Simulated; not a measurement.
# CHAl (singlet): inputs that go wrong at a displaced geometry (v2)

2 inputs are run for CHAl (singlet) as typed; the log has to tell whether the result can be used and what must change.

Program: an electronic-structure code, Gaussian basis. Level of theory: the settings change from run to run. These are calculated values, not measurements.

16 further runs of the same task are left out: 7 that didn't finish, 9 set aside as unsound or not needed.

**1. The system**

The geometry is a PBE0/def2-TZVP stationary point (not a proven minimum) with its atoms shifted at random (size 0.100 Å).

3 atoms, charge 0, spin multiplicity 1.

Atoms are counted from 1 here; the program's logs count them from 0.

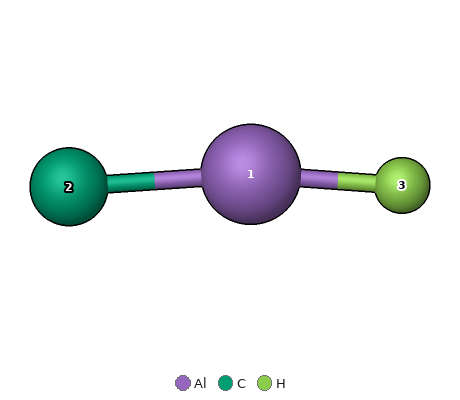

The geometry (aluminium purple, carbon teal, hydrogen green); atoms are numbered from 1 in the order of the file.

**2. Try 1**

Input file in.yaml:

```yaml
crystal:
  periodic: [false, false, false]
  atoms:
    - {symbol: Al, position_ang: [0.084376, 0.005225, 0.105804]}
    - {symbol: C, position_ang: [-0.080498, 0.013599, -1.806132]}
    - {symbol: H, position_ang: [-0.003878, -0.018825, 1.700328]}
basis:
  gaussian: {orbitals: 6-31G}
correlation: {method: fic_mrcisd_q_relaxed, electrons: outside_noble_gas, active_space: {window: {electrons: 6, orbitals: 6}}}
scf: {lower_state_search: off}
frozen_core: true
```

Run with:

```bash
> dft run in.yaml --threads 1 --pin off --events-out ev --progress --plain --max-ram 2393MiB
```

Output:

```text
Error: YAML parse error: error: line 11 column 1: unknown field `frozen_core`, expected one of crystal, accuracy, basis, kpoints, hamiltonian, magnetization, projection, total_charge, correlation, batch, efield, external_charges, scf, relax, neb, saddle, md, ramp, phonons, dielectric, real_time, elastic, magnetic_configurations, gw, evaluate, workflow, output, checkpoint, execution
  --> <input>:11:1
   |
 9 | correlation: {method: fic_mrcisd_q_relaxed, electrons: outside_no…
10 | scf: {lower_state_search: off}
11 | frozen_core: true
   | ^ unknown field `frozen_core`, expected one of crystal, accuracy, basis, kpoints, hamiltonian, magnetization, projection, total_charge, correlation, batch, efield, external_charges, scf, relax, neb, saddle, md, ramp, phonons, dielectric, real_time, elastic, magnetic_configurations, gw, evaluate, workflow, output, checkpoint, execution
```

It took 0.03 s on 1 thread of Intel Xeon Platinum 8488C, shared host.

Diagnosis: The run was refused. The input holds a key that the program doesn't read here. Cure: remove it or spell it as the reference does.

**3. Try 2**

Input file in.yaml:

```yaml
crystal:
  periodic: [false, false, false]
  atoms:
    - {symbol: Al, position_ang: [0.084376, 0.005225, 0.105804]}
    - {symbol: C, position_ang: [-0.080498, 0.013599, -1.806132]}
    - {symbol: H, position_ang: [-0.003878, -0.018825, 1.700328]}
basis:
  gaussian: {orbitals: 6-31G}
magnetization: {spin_polarized: false}
hamiltonian: {pseudopotentials: {relativity: scalar}}
correlation: {method: mp2, frozen_orbitals: {Al: 20}}
```

Same command.

Output:

```text
Functional definition: HF
  name "HF"
  cite "Fock, Z. Phys. 61, 126 (1930) doi:10.1007/BF01340294"
  parent pbe
  exchange = exact_x
  correlation = 0
Error: "frozen_orbitals" has no count for C
```

Run time: 0.03 s. Hardware: 1 thread of Intel Xeon Platinum 8488C, shared host.

**Diagnosis.** The run was refused. The frozen-orbital counts are incomplete or too large. Fix: leave frozen_orbitals out, or give each element a count that its core has.

**4. Summary**

| try | level | ended | cause | time |
| --- | --- | --- | --- | --- |
| 1 | MRCISD+Q(relaxed)(6,6)/6-31G | refused | the input holds a key that the program doesn't read here | 0.03 s |
| 2 | MP2 on RHF/6-31G | refused | the frozen-orbital counts are incomplete or too large | 0.03 s |

2 refused.
